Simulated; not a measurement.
AlGaAs2: single-point calculation

The run: single-point calculation of AlGaAs2 (R3m, 4 atoms in the cell). Method and program: DFT, PBEsol, dispersion d3bjatm, plane waves, PAW, no spin polarisation.

The structure derives from a Materials Project entry. Figures and captions count atoms from 1; the log counts them from 0 in places.

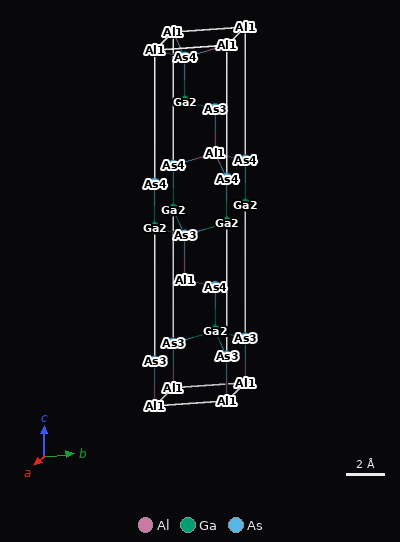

Figure 1. The input geometry (ball-and-stick view of the cell 3 times as large as that of the calculation, set on its symmetry axes, seen slightly off an axis; atoms are numbered from 1 in the order of the input). Near neighbours in the crystal (not all of them lie inside the picture): Al has 4 As at 2.45 to 2.46 Å; Ga has 4 As at 2.45 to 2.46 Å; As has 1 Al at 2.46 Å and 3 Ga at 2.46 Å; As has 3 Al at 2.45 Å and 1 Ga at 2.45 Å.

## Summary

- outcome: converged
- space group (tolerance 0.01 Å): R3m (160)
- electrons treated: 46
- free energy: −13896.3939 eV
- Fermi energy: 7.095 eV
- gap on the k-point mesh: 0.82 eV
- pressure: −1.80 GPa
- largest force (length of the vector): 0.001 eV/Å
- hardware: 2 threads of Intel Xeon @ 2.70GHz, 189 GiB of memory available, shared host
- wall time: 18 s (CPU time 35 s)
- peak memory: 0.65 GiB

## Notes

Settings chosen away from the usual ones: hamiltonian.dispersion set to d3bjatm; scf.occupations.method set to tetrahedron (from fixed).

## Input file
```yaml
crystal:
  lattice:
    - [2.0041016885, 1.1570686493, 6.5441309867]
    - [-2.0041016885, 1.1570686493, 6.5441309867]
    - [0.0, -2.3141372987, 6.5441309867]
  atoms:
    - { symbol: Al, position: [0.9997573065, 0.9997573065, 0.9997573065] }
    - { symbol: Ga, position: [0.5001484951, 0.5001484951, 0.5001484951] }
    - { symbol: As, position: [0.1249909146, 0.1249909146, 0.1249909146] }
    - { symbol: As, position: [0.6251042838, 0.6251042838, 0.6251042838] }
basis:
  ecutwfc: 420
kpoints:
  mp_grid: { grid: [12, 12, 12] }
hamiltonian:
  xc: pbesol
  dispersion: d3bjatm
scf:
  occupations: { method: tetrahedron }
output:
  forces: true
  eigenvalues: true
  stress: true
```

Launched with:
```bash
dft run input.yaml --threads 2 --pin off --max-ram 7168MiB --backend cpu --events-out ev --progress --plain --runs-dir out
```

## The program's output
```
Warning: output.forces, output.stress, relax.cell or npt_langevin: where a Kohn–Sham band that disperses or a degenerate level is filled in part under the method tetrahedron, the forces or the stress that this run publishes need not agree with its energy (scf.occupations.method in the input reference, under Limitations); prefer a smearing scheme for the forces or the stress
basis.fft_grid_basis auto: the FFT boxes are laid along the combinations [[1, 0, -1], [0, 1, -1], [0, 0, 1]] of the cell's own vectors, 4.008, 4.008 and 6.941 Å long. The dense box has 27×27×48 points. Along the cell's own vectors, as sized, it would have 48×48×48, 3.16 times as many. Of the 6 symmetry operations that the crystal satisfies within crystal.symmetry.tolerance (time reversal apart; of a slab, those that keep its plane) the dense box along the cell's own vectors carries 6, and the one as laid loses 4 of those. basis.fft_grid_basis: typed keeps the cell's own vectors: state it where this run's energies or levels are differenced outside the engine with another run's, or held beside a run that keeps those vectors.
Engine: dft, x86_64-unknown-linux-gnu
Pseudopotentials: kind: paw
Pseudopotential: Al, paw, valence charge 3, recommended cutoff 420 eV (normal), Al.paw
Pseudopotential: Ga, paw, valence charge 13, recommended cutoff 420 eV (normal), Ga.paw
Pseudopotential: As, paw, valence charge 15, recommended cutoff 420 eV (normal), As.paw
Functional definition: PBEsol
  exchange = pbesol_x
  correlation = pbesol_c
Crystal: 4 atoms, lattice volume = 91.050 Å³
Basis set: ecut = 420 eV, 1779 PW (Γ), FFT grids on a1−a3, a2−a3, a3, exchange–correlation on 54×54×96 points (8 copies of the dense FFT grid, shifted against one another)
Bands: 28, of which v1, the nominal top of the filled ones, is band 23 counted from 1 (22 counted from 0)
Symmetry: 6 space group operations
Space group: R3m (ITA 160), of the structure as read, at distance tolerance 4.5e-5 Å
k-points: 189 of 1728 (time reversal used)
Non-local potential: Al, projectors of the file, l = 0: 2, l = 1: 2, l = 2: 1
Non-local potential: Ga, projectors of the file, l = 0: 2, l = 1: 2, l = 2: 3, l = 3: 1
Non-local potential: As, projectors of the file, l = 0: 2, l = 1: 2, l = 2: 3, l = 3: 1
PAW form: soft (Blöchl's): semilocal exchange-correlation on the pseudo side does not see the compensation charge
PAW frozen core: Al, regenerated for the run's functional, and the local potential with it (the file was generated under x = pbe(κ = 0.804, μ = 0.2195149727645171), c = pbe(β = 0.06672455060314922))
PAW frozen core: Ga, regenerated for the run's functional, and the local potential with it (the file was generated under x = pbe(κ = 0.804, μ = 0.2195149727645171), c = pbe(β = 0.06672455060314922))
PAW frozen core: As, regenerated for the run's functional, and the local potential with it (the file was generated under x = pbe(κ = 0.804, μ = 0.2195149727645171), c = pbe(β = 0.06672455060314922))
PAW one-centre angular grid: Al, 110 points (default); XC on 64 Gauss nodes
PAW one-centre angular grid: Ga, 590 points (default); XC on 64 Gauss nodes
PAW one-centre angular grid: As, 590 points (default); XC on 64 Gauss nodes
Initial density: superposition of atomic densities (neutral atoms: chi_scale 0, normalization atom), corrected by the library's trained network
Initial wavefunctions: pseudopotential atomic-orbital guess
Functional: x = pbesol(κ = 0.804, μ = 0.12345679012345678), c = pbesol(β = 0.046)
SCF iter   1: F=—  HF=-13896.399820 eV  |F-HF|=—  |Δ(HF+E_count)|=         —  Δρ=3.06e-3  dr2=1.61e-2  ethr=1.77e-3  ⟨swp⟩=6.5  Hψ=23539  notcnv=0
preconditioner: auto → Resta (q_TF=auto, 2.435 Å⁻¹)  ε∞=3.5  [insulator: Δε(μ)=0.786 eV  Ē_g=12.493 eV  n_scr=28 (ndim 8)  ℏωp=19.8 eV  f_vac=0.039  ε∞_Penn≈3.5]
SCF iter   2: F=—  HF=-13896.394507 eV  |F-HF|=—  |Δ(HF+E_count)|=   5.31e-3  Δρ=1.66e-3  dr2=4.21e-3  ethr=3.50e-5  ⟨swp⟩=3.0  Hψ=11565  notcnv=0  defer=189
SCF iter   3: F=—  HF=-13896.393922 eV  |F-HF|=—  |Δ(HF+E_count)|=   5.85e-4  Δρ=5.77e-4  dr2=4.60e-4  ethr=9.14e-6  ⟨swp⟩=2.2  Hψ=8359  notcnv=0  defer=189
SCF iter   4: F=—  HF=-13896.393909 eV  |F-HF|=—  |Δ(HF+E_count)|=   1.25e-5  Δρ=2.40e-4  dr2=7.54e-5  ethr=9.99e-7  ⟨swp⟩=2.9  Hψ=8567  notcnv=0  defer=189
SCF iter   5: F=—  HF=-13896.393883 eV  |F-HF|=—  |Δ(HF+E_count)|=   2.61e-5  Δρ=1.12e-4  dr2=1.02e-5  ethr=1.64e-7  ⟨swp⟩=2.1  Hψ=8355  notcnv=0  defer=189
SCF iter   6: F=—  HF=-13896.393895 eV  |F-HF|=—  |Δ(HF+E_count)|=   1.19e-5  Δρ=2.04e-5  dr2=3.76e-7  ethr=2.23e-8  ⟨swp⟩=2.9  Hψ=8653  notcnv=0  defer=189
SCF iter   7: F=-13896.393895 eV  HF=-13896.393895 eV  |F-HF|=2.50e-8  |Δ(HF+E_count)|=   4.41e-7  Δρ=5.82e-6  dr2=2.86e-8  ethr=2.17e-10  ⟨swp⟩=6.4  Hψ=22235  notcnv=0
SCF 1 converged in 7 iterations: F = -13896.393895 eV  dr2 = 2.86e-8
  greatest PAW one-centre occupation: 0.999 electrons in one spin orbital (limit 2), on the As atom at site 2 (counted from 0), in its partial waves of l = 2
SCF converged after 7 iterations
Stability not checked: this state was not tested for a lower state beside it, because cold or Methfessel-Paxton smearing, or corrected tetrahedra, fill the levels in a way that the test cannot read (fill_not_monotonic; see scf.lower_state_search)
Free energy (F): -13896.393895 eV
Harris-Foulkes:  -13896.393895 eV  (|F-HF|=2.50e-8)
Internal energy: -13896.393895 eV  (E = F + TS)
E sigma→0 (E₀):  -13896.393895 eV
Fermi energy:    7.095474 eV
--- Per-component energies (eV) ---
  E_band       = -594.554274
  E_kinetic    = 345.819371
  E_local      = -6401.281333  (includes V_loc(G=0)·N_el)
  E_nonlocal   = -899.788032
  E_hartree    = 3280.259733
  E_xc         = -265.077493
  E_vxc        = -245.576431  (∫ρ·V_xc dr)
  E_paw        = -5991.158350  (= ΣΔE_a)
  E_vpaw       = 45.759243  (= ΣTr[D̂ρ^β])
  E_aug_tail   = -0.000130  (compensation charges beyond the density's cutoff)
  E_ewald      = -3966.879235
  E_disp       = -1.103401  (pairwise vdW)
  E_core_change = 2.814974  (= ΣΔE_core)
  E_smearing   = -0.000000  (= −TS)
  E_closure    = -0.000000  (closes the sum)
  Σ components = -13896.393895   (vs F -13896.393895, Δ=0.00e0)
--- Forces (eV/Å), atoms counted from 1 ---
  atom   1  Al     0.00000000     0.00000000    -0.00015710
  atom   2  Ga     0.00000000    -0.00000000     0.00035121
  atom   3  As     0.00000000     0.00000000    -0.00124382
  atom   4  As     0.00000000    -0.00000000     0.00103669
  max |Σ_I F_I| component: 1.30e-5 eV/Å
--- Stress (GPa, compression-positive) ---
       -1.800055       0.000000       0.000000
        0.000000      -1.800055      -0.000000
        0.000000      -0.000000      -1.796337
  P = ⅓ Tr σ = -1.7988 GPa (-17.988 kbar)
--- Band table (eV; the first three rows and the last of 189) ---
  k-point 0: bands = ["-27.7832", "-27.7832", "-27.7600", "-27.7585", "-27.7585", "-27.6296", "-27.6172", "-27.6172", "-27.5994", "-27.5994", "-7.5241", "-7.4733", "-7.4733", "-7.4082", "-7.4082", "-5.2094", "-3.6016", "0.9819", "6.0938", "6.0938", "7.0718", "7.0955", "7.0955", "7.9141", "8.9489", "11.0640", "11.0670", "11.0670"]
  k-point 1: bands = ["-27.7832", "-27.7831", "-27.7599", "-27.7585", "-27.7585", "-27.6296", "-27.6173", "-27.6172", "-27.5994", "-27.5993", "-7.5243", "-7.4755", "-7.4715", "-7.4091", "-7.4080", "-5.1402", "-3.5585", "1.0343", "5.5116", "6.0043", "6.2151", "6.9223", "6.9617", "8.6919", "9.4647", "10.9172", "11.3144", "11.3181"]
  k-point 2: bands = ["-27.7833", "-27.7829", "-27.7598", "-27.7586", "-27.7585", "-27.6294", "-27.6174", "-27.6172", "-27.5994", "-27.5991", "-7.5263", "-7.4796", "-7.4666", "-7.4117", "-7.4075", "-4.9370", "-3.4387", "1.1703", "4.5001", "5.0182", "5.7869", "6.5234", "6.6148", "9.4371", "10.0594", "10.6846", "11.6475", "11.9208"]
  k-point 188: bands = ["-27.7832", "-27.7832", "-27.7600", "-27.7585", "-27.7585", "-27.6296", "-27.6172", "-27.6172", "-27.5994", "-27.5994", "-7.5256", "-7.4733", "-7.4733", "-7.4081", "-7.4081", "-4.7288", "-4.3983", "3.0080", "3.6374", "6.3722", "6.3722", "6.6479", "6.6479", "8.6657", "9.3997", "11.7220", "11.7220", "11.8752"]
```
